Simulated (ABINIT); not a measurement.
# Cs (Im-3m): phonons and their coupling to the electrons, part 3 of 5

How strong is the electron-phonon coupling in Cs (Im-3m)?

ABINIT 10.8.3; DFT PBE, scalar-relativistic, plane waves, PseudoDojo norm-conserving pseudopotentials.

So far. Step 3 (Relaxation): The volume changes by +4.8 % in this run and stands +4.8 % from the first cell. The relaxed cell has a = 6.163 Å (conventional setting).

## 7. Interpolated phonon bands

anaddb transforms the dynamical matrices to force constants and back along the path; points of the mesh come back as solved, but for the sum rule and, in polar crystals, the LO-TO term at Γ; the rest is interpolation.

File anaddb.abi:

```
ddb_filepath "all_DDB"
output_file "anaddb.abo"
outdata_prefix "anaddb"
ifcflag 1
ngqpt 4 4 4
nqshft 1
q1shft 0.0 0.0 0.0
asr 1
chneut 0
dipdip 0
dipquad 0
quadquad 0
enunit 0
eivec 0
nph1l 62
qph1l 
    0.0 0.0 0.0 1.0
    0.05 -0.05 0.05 1.0
    0.1 -0.1 0.1 1.0
    0.15 -0.15 0.15 1.0
    0.2 -0.2 0.2 1.0
    0.25 -0.25 0.25 1.0
    0.3 -0.3 0.3 1.0
    0.35 -0.35 0.35 1.0
    0.4 -0.4 0.4 1.0
    0.45 -0.45 0.45 1.0
    0.5 -0.5 0.5 1.0
    0.45 -0.45 0.5 1.0
    0.4 -0.4 0.5 1.0
    0.35 -0.35 0.5 1.0
    0.3 -0.3 0.5 1.0
    0.25 -0.25 0.5 1.0
    0.2 -0.2 0.5 1.0
    0.15 -0.15 0.5 1.0
    0.1 -0.1 0.5 1.0
    0.05 -0.05 0.5 1.0
    0.0 0.0 0.5 1.0
    0.0 0.0 0.45 1.0
    0.0 0.0 0.4 1.0
    0.0 0.0 0.35 1.0
    0.0 0.0 0.3 1.0
    0.0 0.0 0.25 1.0
    0.0 0.0 0.2 1.0
    0.0 0.0 0.15 1.0
    0.0 0.0 0.1 1.0
    0.0 0.0 0.05 1.0
    0.0 0.0 0.0 1.0
    0.025 0.025 0.025 1.0
    0.05 0.05 0.05 1.0
    0.075 0.075 0.075 1.0
    0.1 0.1 0.1 1.0
    0.125 0.125 0.125 1.0
    0.15 0.15 0.15 1.0
    0.175 0.175 0.175 1.0
    0.2 0.2 0.2 1.0
    0.225 0.225 0.225 1.0
    0.25 0.25 0.25 1.0
    0.275 0.175 0.275 1.0
    0.3 0.1 0.3 1.0
    0.325 0.025 0.325 1.0
    0.35 -0.05 0.35 1.0
    0.375 -0.125 0.375 1.0
    0.4 -0.2 0.4 1.0
    0.425 -0.275 0.425 1.0
    0.45 -0.35 0.45 1.0
    0.475 -0.425 0.475 1.0
    0.5 -0.5 0.5 1.0
    0.25 0.25 0.25 1.0
    0.225 0.225 0.275 1.0
    0.2 0.2 0.3 1.0
    0.175 0.175 0.325 1.0
    0.15 0.15 0.35 1.0
    0.125 0.125 0.375 1.0
    0.1 0.1 0.4 1.0
    0.075 0.075 0.425 1.0
    0.05 0.05 0.45 1.0
    0.025 0.025 0.475 1.0
    0.0 0.0 0.5 1.0
```

File mrgddb.in:

```
all_DDB
merged
8
dfpt_gammao_DDB
dfpt_qo_DS1_DDB
dfpt_qo_DS2_DDB
dfpt_qo_DS3_DDB
dfpt_qo_DS4_DDB
dfpt_qo_DS5_DDB
dfpt_qo_DS6_DDB
dfpt_qo_DS7_DDB
```

Command:

```bash
> mrgddb < mrgddb.in > mrgddb.log
> OMP_NUM_THREADS=1 anaddb anaddb.abi > anaddb.log
```

Numbers of over 12 decimals in the logs are rounded to 6 here.

anaddb.abo, the main output file:

```text
[banners, grids, parts of the stress and lines that vanish by symmetry left out]
-outvars_anaddb: echo values of input variables ----------------------

 Flags :
[...]
Phonon wavevector (reduced coordinates) :  0.00000  0.00000  0.00000
 Phonon energies in Hartree :
[...]
Phonon frequencies in cm-1    :
-  0.000000E+00  0.000000E+00  0.000000E+00
[...]
Phonon wavevector (reduced coordinates) :  0.05000 -0.05000  0.05000
 Phonon energies in Hartree :
[...]
Phonon frequencies in cm-1    :
-  4.739501E+00  4.739501E+00  5.817719E+00
[...]
Phonon wavevector (reduced coordinates) :  0.10000 -0.10000  0.10000
 Phonon energies in Hartree :
[...]
Phonon frequencies in cm-1    :
-  9.428558E+00  9.428558E+00  1.132873E+01
[...]
Phonon wavevector (reduced coordinates) :  0.15000 -0.15000  0.15000
 Phonon energies in Hartree :
[...]
Phonon frequencies in cm-1    :
-  1.398766E+01  1.398766E+01  1.629667E+01
  Phonon wavevector (reduced coordinates) :  0.20000 -0.20000  0.20000
 Phonon energies in Hartree :
[...]
Phonon frequencies in cm-1    :
-  1.830502E+01  1.830502E+01  2.059590E+01
  Phonon wavevector (reduced coordinates) :  0.25000 -0.25000  0.25000
 Phonon energies in Hartree :
[...]
Phonon frequencies in cm-1    :
-  2.225721E+01  2.225721E+01  2.420510E+01
  Phonon wavevector (reduced coordinates) :  0.30000 -0.30000  0.30000
 Phonon energies in Hartree :
[...]
Phonon frequencies in cm-1    :
-  2.572871E+01  2.572871E+01  2.716075E+01
  Phonon wavevector (reduced coordinates) :  0.35000 -0.35000  0.35000
 Phonon energies in Hartree :
[...]
Phonon frequencies in cm-1    :
-  2.861218E+01  2.861218E+01  2.949867E+01
  Phonon wavevector (reduced coordinates) :  0.40000 -0.40000  0.40000
 Phonon energies in Hartree :
[...]
Phonon frequencies in cm-1    :
-  3.079699E+01  3.079699E+01  3.121729E+01
  Phonon wavevector (reduced coordinates) :  0.45000 -0.45000  0.45000
 Phonon energies in Hartree :
[...]
Phonon frequencies in cm-1    :
-  3.216984E+01  3.216984E+01  3.227902E+01
  Phonon wavevector (reduced coordinates) :  0.50000 -0.50000  0.50000
 Phonon energies in Hartree :
[...]
Phonon frequencies in cm-1    :
-  3.263936E+01  3.263936E+01  3.263936E+01
  Phonon wavevector (reduced coordinates) :  0.45000 -0.45000  0.50000
 Phonon energies in Hartree :
[...]
Phonon frequencies in cm-1    :
-  3.218624E+01  3.240458E+01  3.267773E+01
  Phonon wavevector (reduced coordinates) :  0.40000 -0.40000  0.50000
 Phonon energies in Hartree :
[...]
Phonon frequencies in cm-1    :
-  3.085523E+01  3.171865E+01  3.279535E+01
  Phonon wavevector (reduced coordinates) :  0.35000 -0.35000  0.50000
 Phonon energies in Hartree :
[...]
Phonon frequencies in cm-1    :
-  2.872781E+01  3.063456E+01  3.299657E+01
[...]
Phonon wavevector (reduced coordinates) :  0.17500  0.17500  0.32500
 Phonon energies in Hartree :
[...]
Phonon frequencies in cm-1    :
-  2.000630E+01  2.526676E+01  3.063206E+01
  Phonon wavevector (reduced coordinates) :  0.15000  0.15000  0.35000
 Phonon energies in Hartree :
[...]
Phonon frequencies in cm-1    :
-  1.778310E+01  2.472149E+01  3.180457E+01
  Phonon wavevector (reduced coordinates) :  0.12500  0.12500  0.37500
 Phonon energies in Hartree :
[...]
Phonon frequencies in cm-1    :
-  1.550869E+01  2.408238E+01  3.278952E+01
  Phonon wavevector (reduced coordinates) :  0.10000  0.10000  0.40000
 Phonon energies in Hartree :
[...]
Phonon frequencies in cm-1    :
-  1.323992E+01  2.340391E+01  3.358799E+01
  Phonon wavevector (reduced coordinates) :  0.07500  0.07500  0.42500
 Phonon energies in Hartree :
[...]
Phonon frequencies in cm-1    :
-  1.106663E+01  2.275518E+01  3.420297E+01
  Phonon wavevector (reduced coordinates) :  0.05000  0.05000  0.45000
 Phonon energies in Hartree :
[...]
Phonon frequencies in cm-1    :
-  9.142774E+00  2.221349E+01  3.463833E+01
  Phonon wavevector (reduced coordinates) :  0.02500  0.02500  0.47500
 Phonon energies in Hartree :
[...]
Phonon frequencies in cm-1    :
-  7.732774E+00  2.185228E+01  3.489776E+01
  Phonon wavevector (reduced coordinates) :  0.00000  0.00000  0.50000
 Phonon energies in Hartree :
[...]
Phonon frequencies in cm-1    :
-  7.196234E+00  2.172527E+01  3.498393E+01
-
```

It took 0.5 s on 1 thread of Arm Neoverse V1, shared host.

This step gave:

```
lowest frequency on the path : 0 cm⁻¹
```

Anaddb. The phonon branches at the labelled points (cm⁻¹):

```tsv
point	branch 1	branch 2	branch 3
Γ	0	0	0
H	33	33	33
N	7	22	35
Γ	0	0	0
P	26	26	26
H	33	33	33
jump to P	26	26	26
N	7	22	35
```

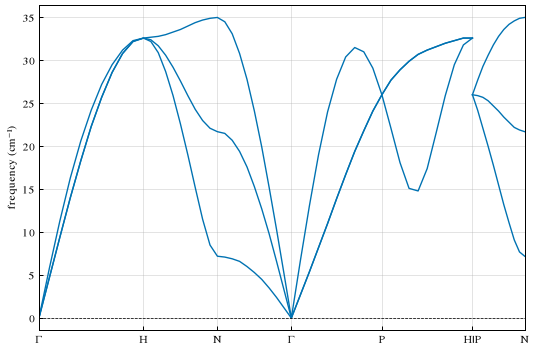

Phonon branches along the path.

All branches are real along the path.

## 8. Density of states

Sums over the zone need many more wavevectors than were solved, so the interpolation is sampled on a dense mesh.

File anaddb.abi:

```
ddb_filepath "all_DDB"
output_file "anaddb.abo"
outdata_prefix "anaddb"
ifcflag 1
ngqpt 4 4 4
nqshft 1
q1shft 0.0 0.0 0.0
asr 1
chneut 0
dipdip 0
dipquad 0
quadquad 0
prtdos 2
ng2qpt 10 10 10
dosdeltae 4.5563e-06
ntemper 11
temperinc 100.0
tempermin 0.0
```

Command:

```bash
> OMP_NUM_THREADS=1 anaddb anaddb.abi > anaddb.log
```

anaddb.abo, the main output file:

```text
[banners, grids, parts of the stress and lines that vanish by symmetry left out]
-outvars_anaddb: echo values of input variables ----------------------

 Flags :
     ifcflag         1
 Miscellaneous information :
         asr         1
      chneut         0
 Interatomic Force Constants Inputs :
      dipdip         0
     dipquad         0
    quadquad         0
      ifcana         0
      ifcout         0
 Description of grid 1 :
        brav         1
       ngqpt         4         4         4
      nqshft         1
      q1shft
                     0.00000000E+00  0.00000000E+00  0.00000000E+00
 Phonon DOS information :
   dosdeltae  4.55630000E-06
    dossmear  4.55633525E-06
 Description of grid 2 (Fourier interp. or BZ sampling):
      ng2qpt        10        10        10
      ngrids         4
      q2shft         0.00000000E+00  0.00000000E+00  0.00000000E+00

================================================================================

 read the DDB information and perform some checks

  ==== Info on the Cryst% object ====
 Real(R)+Recip(G) space primitive vectors, cartesian coordinates (Bohr,Bohr^-1):
 R(1)= -5.8234123  5.8234123  5.8234123  G(1)=  0.0000000  0.0858603  0.0858603
 R(2)=  5.8234123 -5.8234123  5.8234123  G(2)=  0.0858603  0.0000000  0.0858603
 R(3)=  5.8234123  5.8234123 -5.8234123  G(3)=  0.0858603  0.0858603  0.0000000
 Unit cell volume ucvol=  7.8993728E+02 bohr^3
 Angles (23,13,12)=  1.09471221E+02  1.09471221E+02  1.09471221E+02 degrees
 Time-reversal symmetry is present
 Reduced atomic positions [iatom, xred, symbol]:
    1)    0.0000000  0.0000000  0.0000000  Cs

 DDB file with 8 blocks has been read.

================================================================================

 Calculation of the interatomic forces

       Homogeneous q point set in the B.Z.
 Grid q points  :       64
  1)   0.00000000E+00  0.00000000E+00  0.00000000E+00
  2)   2.50000000E-01  0.00000000E+00  0.00000000E+00
  3)   5.00000000E-01  0.00000000E+00  0.00000000E+00
  4)  -2.50000000E-01  0.00000000E+00  0.00000000E+00
  5)   0.00000000E+00  2.50000000E-01  0.00000000E+00
  6)   2.50000000E-01  2.50000000E-01  0.00000000E+00
  7)   5.00000000E-01  2.50000000E-01  0.00000000E+00
  8)  -2.50000000E-01  2.50000000E-01  0.00000000E+00
  9)   0.00000000E+00  5.00000000E-01  0.00000000E+00
 10)   2.50000000E-01  5.00000000E-01  0.00000000E+00
 11)   5.00000000E-01  5.00000000E-01  0.00000000E+00
 12)  -2.50000000E-01  5.00000000E-01  0.00000000E+00
 13)   0.00000000E+00 -2.50000000E-01  0.00000000E+00
 14)   2.50000000E-01 -2.50000000E-01  0.00000000E+00
[...]
58)   2.50000000E-01  5.00000000E-01 -2.50000000E-01
 59)   5.00000000E-01  5.00000000E-01 -2.50000000E-01
 60)  -2.50000000E-01  5.00000000E-01 -2.50000000E-01
 61)   0.00000000E+00 -2.50000000E-01 -2.50000000E-01
 62)   2.50000000E-01 -2.50000000E-01 -2.50000000E-01
 63)   5.00000000E-01 -2.50000000E-01 -2.50000000E-01
 64)  -2.50000000E-01 -2.50000000E-01 -2.50000000E-01

 The interatomic forces have been obtained

================================================================================

 Calculation of phonon density of states

 Average speed of sound partial sums:     0.3730334314E-03 (at units)
-                                   =           0.8161 [km/s]

 Debye frequency from partial sums:     0.1572897924E-03 (Ha)
-                                 =     0.1034917118E+01 (THz)
-Debye temperature from partial sums:     0.4966818809E+02 (K)

 Average speed of sound:     0.2504001572E-03 (at units)
-                      =           0.5478 [km/s]

 Debye frequency from DOS:     0.1055813914E-03 (Ha)
-                        =     0.6946921834E+00 (THz)
-Debye temperature from DOS:     0.3333996649E+02 (K)

-
```

Run time: 0.51 s. Hardware: 1 thread.

Read from the output:

```
share of modes beyond 3i cm⁻¹ on the dense interpolated mesh : 0
zero-point energy per atom                                   : 4.14 meV
heat capacity at 300 K                                       : 24.92 J/(mol atoms K)
vibrational entropy at 300 K                                 : 82.72 J/(mol atoms K)
```

The phonon density of states has structure finer than the step of the table below, so its rows give means over 10 cm⁻¹, whole bins alone (the curve runs from -30 to 65 cm⁻¹). Peaks (cm⁻¹: height): 14.0: 0.112, 22.0: 0.133, 32.0: 0.249.

Tetrahedra. Phonon density of states against wavenumber; means over each step:

```tsv
wavenumber (cm⁻¹)	phonon density of states (1/cm⁻¹/cell)
-10	0
0	0.00151
10	0.0681
20	0.104
30	0.123
40	0
```

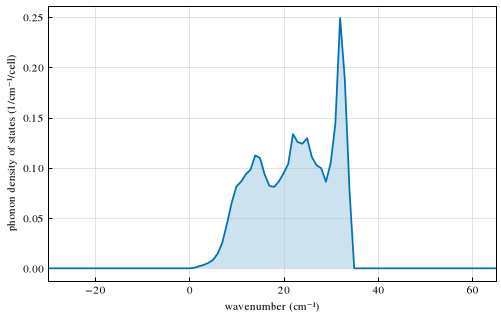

Phonon density of states against wavenumber.

Harmonic thermodynamic functions per atom, summed over the density of states scaled to three modes an atom; melting is ignored. Thermodynamic functions:

```tsv
T (K)	F_vib (meV/atom)	S (J/mol-atom/K)	C_V (J/mol-atom/K)
0	4.14	0	0
50	-6.53	38.49	24.01
100	-31.35	55.43	24.7
200	-98.72	72.63	24.88
300	-179.6	82.72	24.92
400	-269.2	89.89	24.93
500	-365.4	95.46	24.93
600	-466.7	100	24.94
700	-572.4	103.8	24.94
800	-681.8	107.2	24.94
900	-794.4	110.1	24.94
1000	-910	112.7	24.94
```

At 300 K the heat capacity has reached 100 % of the Dulong-Petit value.

## 9. Levels on a dense mesh

The coupling is a sum over pairs of states at the Fermi level and needs a much denser mesh than the density does.

File nscf.abi:

```
# bands on a dense mesh
iscf -2
getden_filepath "gso_DEN"
tolwfr 1.0d-16
nbdbuf 2
prtwf 1

# basis, mesh and filling
ecut 19.0
ngkpt 24 24 24
nshiftk 1
shiftk 0.0 0.0 0.0
istwfk *1
occopt 7
tsmear 0.01
nband 10
nstep 100
diemac 1000000.0
prtebands 0
prtgsr 0

# cell and atoms
acell 3*1.0 Angstrom
rprim 
    -3.081617079 3.081617079 3.081617079
    3.081617079 -3.081617079 3.081617079
    3.081617079 3.081617079 -3.081617079
ntypat 1
znucl 55
natom 1
typat 1
xred 
    0.0 0.0 0.0
pp_dirpath "./pseudo"
pseudos "Cs.upf"
```

Command:

```bash
> OMP_NUM_THREADS=1 mpirun -n 4 abinit nscf.abi > nscf.log
```

nscf.abo, the main output file:

```text
[banners, grids, parts of the stress and lines that vanish by symmetry left out]
- input  file    -> nscf.abi
- output file    -> nscf.abo
- root for input  files -> nscfi
[...]
Symmetries : space group Im -3 m (#229); Bravais cI (body-center cubic)
[...]
mpw =        3174          nfft =       64000          nkpt =         413
[...]
== DATASET  1 ==================================================================
[...]
cutoff_energies: {ecut:  19.0, pawecutdg:  -1.0, }
[...]
-outvars: echo values of variables after computation
            acell      1.8897261259E+00  1.8897261259E+00  1.8897261259E+00 Bohr
================================================================================
```

Elapsed: 90 s, on 4 MPI ranks.

(Part 3 of 5 ends here.)

[Host names and launcher messages were left out of these logs when they were recorded.]

[Logs are printed without paths, hosts, clocks, repeated set-up lines and the standing remarks that a program may print on its own settings, such as how far it seeks lower states.]

[Hosts, paths, dates, database ids (printed as entryN), source tags and the programs' standing remarks are cut or masked in the printed files.]
